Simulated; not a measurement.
# BGePH (doublet): one geometry, many settings at distance Ge2–H4 = 2.868 Å

Aim: run BGePH (doublet) at one geometry under a spread of methods and options, and see what each costs and gives.

Program: an electronic-structure code, Gaussian basis. Level of theory: the settings change from run to run. These are calculated values, not measurements.

21 further runs of the same task are left out: 2 for a mislabelled method, 13 that didn't finish, 6 set aside as unsound or not needed.

## Step 1: The geometry

The geometry derives from a PBE0/def2-TZVP stationary point (not a proven minimum). One bond is set to the value named and the two fragments are kept rigid. No spin-orbit coupling is included. The filled d shell of Ge may be among the frozen orbitals whatever the setting's name suggests; the logs give the count.

4 atoms, charge 0, spin multiplicity 2.

Atoms are counted from 1 here; the program's logs count them from 0.

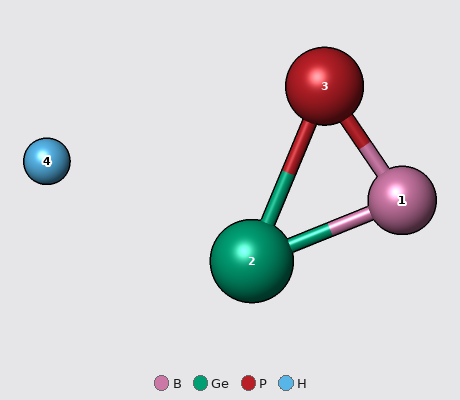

The structure; boron pink, germanium teal, phosphorus red, hydrogen blue; atoms are numbered from 1 in the order of the file.

As a file:

```
B     0.0000   -1.2583   -0.8065
Ge    0.0000    0.0218    0.7852
P     0.0000    0.2941   -1.5906
H     0.0000    2.8855    0.9417
```

## Step 2: NEVPT4(SD)(1,2)/STO-3G

File in.yaml:

```yaml
crystal:
  periodic: [false, false, false]
  atoms:
    - {symbol: B, position_ang: [0.000000, -1.258328, -0.806537]}
    - {symbol: Ge, position_ang: [0.000000, 0.021824, 0.785204]}
    - {symbol: P, position_ang: [0.000000, 0.294121, -1.590604]}
    - {symbol: H, position_ang: [0.000000, 2.885548, 0.941750]}
basis:
  gaussian: {orbitals: STO-3G}
magnetization: {spin_polarized: false, initial_magnetization: 1}
hamiltonian: {pseudopotentials: {relativity: none}}
correlation: {method: fic_nevpt4_sd, electrons: outside_noble_gas, active_space: {window: {electrons: 1, orbitals: 2}}}
```

Started as:

```console
dft run in.yaml --threads 1 --pin off --events-out ev --progress --plain --max-ram 2393MiB
```

Log:

```text
Functional definition: HF
  name "HF"
  cite "Fock, Z. Phys. 61, 126 (1930) doi:10.1007/BF01340294"
  parent pbe
  exchange = exact_x
  correlation = 0
348 factors; integrals over basis functions are off by at most 4.8e-5 eV
mean field evaluation 1: about -65662.4371 eV, gradient 1.7e1 eV
mean field evaluation 2: about -65662.4598 eV, gradient 1.7e1 eV
mean field evaluation 4: about -65667.7433 eV, gradient 9.7e0 eV
mean field evaluation 8: about -65670.1840 eV, gradient 1.2e0 eV
mean field evaluation 16: about -65670.2137 eV, gradient 1.8e-5 eV
mean field evaluation 32: about -65670.1516 eV, gradient 2.5e0 eV
mean field -65670.21365266 eV, -2413.3358388658 hartree, gradient 1.8e-6 eV, S^2 0.750000; 2 other end points of the search recorded, 0 dependent functions left out
reference -65670.21365266 eV, -2413.3358388658 hartree; 27, 26 occupied and 6, 7 virtual orbitals, 348 factors
state -65670.21365266 eV, -2413.3358388658 hartree
state -65670.21365266 eV, -2413.3358388658 hartree; corrected -65674.98612992 eV, -2413.5112241702 hartree
WARN: 1 active orbitals are nearly empty or full. The corrections depend on them more than the energy does, and are more stable in an active space without them
Total energy: -65674.98612992 eV, -2413.5112241702 hartree
```

Wall time 1.5 s (1 thread of AMD EPYC 7R43, shared host).

From the report: 2 determinants; active occupations 1.00, 0.00. The report marks this result as in doubt.

## Step 3: HF/6-31G

File in.yaml:

```yaml
crystal:
  periodic: [false, false, false]
  atoms:
    - {symbol: B, position_ang: [0.000000, -1.258328, -0.806537]}
    - {symbol: Ge, position_ang: [0.000000, 0.021824, 0.785204]}
    - {symbol: P, position_ang: [0.000000, 0.294121, -1.590604]}
    - {symbol: H, position_ang: [0.000000, 2.885548, 0.941750]}
basis:
  gaussian: {orbitals: 6-31G}
magnetization: {spin_polarized: false, initial_magnetization: 1}
hamiltonian: {xc: hf}
output: {orbitals: {seedname: orbitals}}
```

Launched as before.

Log:

```text
Functional definition: HF
  name "HF"
  cite "Fock, Z. Phys. 61, 126 (1930) doi:10.1007/BF01340294"
  parent pbe
  exchange = exact_x
  correlation = 0
551 factors; integrals over basis functions are off by at most 3.3e-4 eV
mean field evaluation 1: about -66413.4501 eV, gradient 1.5e1 eV
mean field evaluation 2: about -66413.5303 eV, gradient 1.5e1 eV
mean field evaluation 4: about -66415.4913 eV, gradient 3.9e0 eV
mean field evaluation 8: about -66417.0802 eV, gradient 1.1e0 eV
mean field evaluation 16: about -66417.0951 eV, gradient 4.2e-4 eV
mean field evaluation 32: about -66417.0630 eV, gradient 9.3e-1 eV
mean field -66417.09513225 eV, -2440.7832269861 hartree, gradient 1.9e-5 eV, S^2 0.750000; 1 other end points of the search recorded, 0 dependent functions left out
reference -66417.09513225 eV, -2440.7832269861 hartree; 27, 26 occupied and 26, 27 virtual orbitals, 551 factors
Total energy: -66417.09513225 eV, -2440.7832269861 hartree
```

Wall time 1.4 s (1 thread of AMD EPYC 7R43, shared host).

## Step 4: CCSD(T) on ROHF/cc-pVDZ

in.yaml, as its differences from that of step 3:

```diff
@@ -8,5 +8,5 @@
 basis:
-  gaussian: {orbitals: 6-31G}
+  gaussian: {orbitals: cc-pVDZ}
 magnetization: {spin_polarized: false, initial_magnetization: 1}
-hamiltonian: {xc: hf}
-output: {orbitals: {seedname: orbitals}}
+hamiltonian: {pseudopotentials: {relativity: none}}
+correlation: {method: ccsd_t, electrons: outside_noble_gas}
```

The command is unchanged.

Log, shortened:

```text
Functional definition: HF
  name "HF"
  cite "Fock, Z. Phys. 61, 126 (1930) doi:10.1007/BF01340294"
  parent pbe
[...]
698 factors; integrals over basis functions are off by at most 8.0e-4 eV
[...]
mean field -66427.53595373 eV, -2441.1669200985 hartree, gradient 1.5e-6 eV, S^2 0.750000; 4 other end points of the search recorded, 0 dependent functions left out
[...]
determinant -66427.53595373 eV, -2441.1669200985 hartree, with singles and doubles -66435.47793138 eV, -2441.4587823940 hartree
determinant -66425.69635154 eV, -2441.0993159649 hartree, with singles and doubles -66435.01078441 eV, -2441.4416150593 hartree
determinant -66425.67953278 eV, -2441.0986978871 hartree, with singles and doubles -66435.21413680 eV, -2441.4490881220 hartree
determinant -66427.53595373 eV, -2441.1669200985 hartree, with singles and doubles -66435.48674852 eV, -2441.4591064179 hartree
determinant -66425.69635154 eV, -2441.0993159649 hartree, with singles and doubles -66435.37717051 eV, -2441.4550795002 hartree
determinant -66425.67953278 eV, -2441.0986978871 hartree, with singles and doubles -66435.41077918 eV, -2441.4563145961 hartree
[...]
unrestricted determinant -66427.82641600 eV, -2441.1775943902 hartree, S^2 1.3142
20 core orbitals not correlated: weight in the atoms' cores, before any rotation towards them, 1.000 or more for the frozen orbitals, at most 0.000 for the correlated occupied ones
reference -66427.53595373 eV, -2441.1669200985 hartree; 7, 6 occupied and 37, 38 virtual orbitals, 698 factors
second order -7.27890943 eV of doubles, -0.00463754 eV of singles
cycle   1  -7.95079692 eV  change   -2.1e-6 eV  update   3.4e-6
perturbative correction -0.55192983 eV, -0.0202830471 hartree
Total energy: -66436.03868048 eV, -2441.4793895431 hartree
```

It took 29 s on 1 thread of AMD EPYC 7R43, shared host.

From the report: correlation -8.5027 eV; T1 0.034; largest double amplitude 0.08.

## Step 5: CCSD(T) on UHF/def2-SVP

in.yaml, as its differences from that of step 4:

```diff
@@ -8,5 +8,4 @@
 basis:
-  gaussian: {orbitals: cc-pVDZ}
-magnetization: {spin_polarized: false, initial_magnetization: 1}
-hamiltonian: {pseudopotentials: {relativity: none}}
+  gaussian: {orbitals: def2-SVP}
+magnetization: {spin_polarized: true, initial_magnetization: 1}
 correlation: {method: ccsd_t, electrons: outside_noble_gas}
```

The command is unchanged.

Log, shortened:

```text
Functional definition: HF
  name "HF"
  cite "Fock, Z. Phys. 61, 126 (1930) doi:10.1007/BF01340294"
  parent pbe
[...]
672 factors; integrals over basis functions are off by at most 8.2e-4 eV
[...]
mean field -66417.90099049 eV, -2440.8128417302 hartree, gradient 3.1e-6 eV, S^2 1.320825; 22 other end points of the search recorded, 0 dependent functions left out
determinant -66417.90099049 eV, -2440.8128417302 hartree, with singles and doubles -66425.52474202 eV, -2441.0930094316 hartree
determinant -66417.73198255 eV, -2440.8066308029 hartree, with singles and doubles -66425.44348642 eV, -2441.0900233433 hartree
determinant -66417.38671701 eV, -2440.7939425284 hartree, with singles and doubles -66424.70235023 eV, -2441.0627870905 hartree
determinant -66416.36146509 eV, -2440.7562652152 hartree, with singles and doubles -66423.90632927 eV, -2441.0335338600 hartree
[...]
determinant -66417.90099049 eV, -2440.8128417302 hartree, with singles and doubles -66425.56809750 eV, -2441.0946027160 hartree
determinant -66417.73198255 eV, -2440.8066308029 hartree, with singles and doubles -66425.52115270 eV, -2441.0928775265 hartree
determinant -66417.61489022 eV, -2440.8023277393 hartree, with singles and doubles -66425.55756374 eV, -2441.0942156074 hartree
determinant -66417.61489022 eV, -2440.8023277393 hartree, with singles and doubles -66425.56928109 eV, -2441.0946462121 hartree
20 core orbitals not correlated: weight in the atoms' cores, before any rotation towards them, 1.000 or more for the frozen orbitals, at most 0.000 for the correlated occupied ones
reference -66417.90099049 eV, -2440.8128417302 hartree; 7, 6 occupied and 42, 43 virtual orbitals, 672 factors
second order -6.73857125 eV of doubles, -0.00000000 eV of singles
cycle   1  -7.66710312 eV  change    3.9e-6 eV  update   4.3e-6
perturbative correction -0.52563518 eV, -0.0193167365 hartree
Total energy: -66426.09372879 eV, -2441.1139193094 hartree
```

It took 65 s on 1 thread of AMD EPYC 7R43, shared host.

From the report: ⟨S²⟩ of the determinant 1.321 (pure doublet: 0.75); correlation -8.1927 eV; T1 0.066; largest double amplitude 0.08. The determinant is far from a pure spin state, so its energy mixes those of several spin states (harmless only where they are near-degenerate, as at dissociation).

## Step 6: CCSD on ROHF/6-31G*

in.yaml, as its differences from that of step 5:

```diff
@@ -8,4 +8,6 @@
 basis:
-  gaussian: {orbitals: def2-SVP}
-magnetization: {spin_polarized: true, initial_magnetization: 1}
-correlation: {method: ccsd_t, electrons: outside_noble_gas}
+  gaussian: {orbitals: "6-31G*"}
+magnetization: {spin_polarized: false, initial_magnetization: 1}
+correlation: {method: ccsd, electrons: outside_noble_gas}
+accuracy: high
+output: {forces: true}
```

The command is unchanged.

Log, shortened:

```text
Functional definition: HF
  name "HF"
  cite "Fock, Z. Phys. 61, 126 (1930) doi:10.1007/BF01340294"
  parent pbe
[...]
1358 factors; integrals over basis functions are off by at most 4.8e-9 eV
[...]
mean field -66419.92420998 eV, -2440.8871936753 hartree, gradient 8.3e-8 eV, S^2 0.750000; 1 other end points of the search recorded, 0 dependent functions left out
[...]
unrestricted determinant -66420.23042323 eV, -2440.8984468044 hartree, S^2 1.3298
20 core orbitals not correlated: weight in the atoms' cores, before any rotation towards them, 1.000 or more for the frozen orbitals, at most 0.000 for the correlated occupied ones
reference -66419.92420998 eV, -2440.8871936753 hartree; 7, 6 occupied and 44, 45 virtual orbitals, 1358 factors
second order -7.19144697 eV of doubles, -0.00389622 eV of singles
cycle   1  -7.38163095 eV  change   -1.9e-1 eV  update   1.2e-1
[...]
cycle  39  -7.85039393 eV  change   3.0e-10 eV  update  9.6e-10
[...]
Total energy: -66427.77460391 eV, -2441.1756903310 hartree
Atom 0 at     0.000000    -1.258328    -0.806537 Å, force     0.000000     0.975308     0.958265 eV/Å
Atom 1 at     0.000000     0.021824     0.785204 Å, force    -0.000000    -0.986519     0.103290 eV/Å
Atom 2 at     0.000000     0.294121    -1.590604 Å, force     0.000000    -0.001550    -1.049602 eV/Å
Atom 3 at     0.000000     2.885548     0.941750 Å, force     0.000000     0.012761    -0.011953 eV/Å
Dipole moment:    -0.000000     0.026462     0.118145 e Å
```

Run time: 60 s. Hardware: 1 thread of AMD EPYC 7R43, shared host; peak memory 0.42 GiB.

From the report: correlation -7.8504 eV; T1 0.035; largest double amplitude 0.08.

## Step 7: BCCD/STO-3G

File in.yaml:

```yaml
crystal:
  periodic: [false, false, false]
  atoms:
    - {symbol: B, position_ang: [0.000000, -1.258328, -0.806537]}
    - {symbol: Ge, position_ang: [0.000000, 0.021824, 0.785204]}
    - {symbol: P, position_ang: [0.000000, 0.294121, -1.590604]}
    - {symbol: H, position_ang: [0.000000, 2.885548, 0.941750]}
basis:
  gaussian: {orbitals: STO-3G}
magnetization: {spin_polarized: true, initial_magnetization: 1}
hamiltonian: {xc: {name: r2SCAN}}
correlation: {method: bccd, electrons: outside_noble_gas, diis_vectors: 12}
accuracy: high
```

Launched as before.

Log, shortened:

```text
Functional definition: r2SCAN
  name "r2SCAN"
  cite "Furness, Kaplan, Ning, Perdew & Sun, J. Phys. Chem. Lett. 11, 8208 (2020) doi:10.1021/acs.jpclett.0c02405"
  cite "Furness, Kaplan, Ning, Perdew & Sun, J. Phys. Chem. Lett. 11, 9248 (2020) doi:10.1021/acs.jpclett.0c03077"
  parent r2scan
[...]
532 factors; integrals over basis functions are off by at most 3.2e-9 eV
[...]
mean field -65727.65845461 eV, -2415.4468964000 hartree, gradient 1.4e-8 eV, S^2 1.109763; 7 other end points of the search recorded, 0 dependent functions left out
20 core orbitals not correlated, not the lowest: weight in the atoms' cores, before any rotation towards them, 0.824 or more for the frozen orbitals, at most 0.033 for the correlated occupied ones
reference -65668.69697171 eV, -2413.2801018687 hartree; 7, 6 occupied and 6, 7 virtual orbitals, 532 factors
second order -4.22318908 eV of doubles, -0.26541363 eV of singles
cycle   1  -4.31366980 eV  change    1.8e-1 eV  update   1.1e-1
[...]
cycle  50  -4.71050241 eV  change   9.4e-10 eV  update   1.3e-9
Total energy: -65673.40747411 eV, -2413.4532096392 hartree
```

Wall time 46 s (1 thread of AMD EPYC 7R43, shared host).

From the report: ⟨S²⟩ of the determinant 1.110 (pure doublet: 0.75); correlation -4.7105 eV; largest double amplitude 0.13.

## Step 8: All runs side by side

 † marks a result that the program doubts.

```tsv
level	correlated	functions	energy (eV)	time
NEVPT4(SD)(1,2)/STO-3G †	outside noble gas	33	-65674.9861	1.5 s
HF/6-31G		53	-66417.0951	1.4 s
CCSD(T) on ROHF/cc-pVDZ	outside noble gas	64	-66436.0387	29 s
CCSD(T) on UHF/def2-SVP	outside noble gas	69	-66426.0937	65 s
CCSD on ROHF/6-31G*	outside noble gas	71	-66427.7746	60 s
BCCD/STO-3G (on r2SCAN orbitals)	outside noble gas	33	-65673.4075	46 s
```

## Step 9: Summary of results

| quantity | value |
| --- | --- |
| runs | 6 |
| quickest | HF/6-31G, 1.4 s |
| slowest | CCSD(T) on UHF/def2-SVP, 65 s |

**Reading.** Total energies in different bases, with other cores or another treatment of relativity can't be set against each other. CCSD(T) on UHF/def2-SVP took 44 times as long as HF/6-31G; the jobs differ in more than the method.
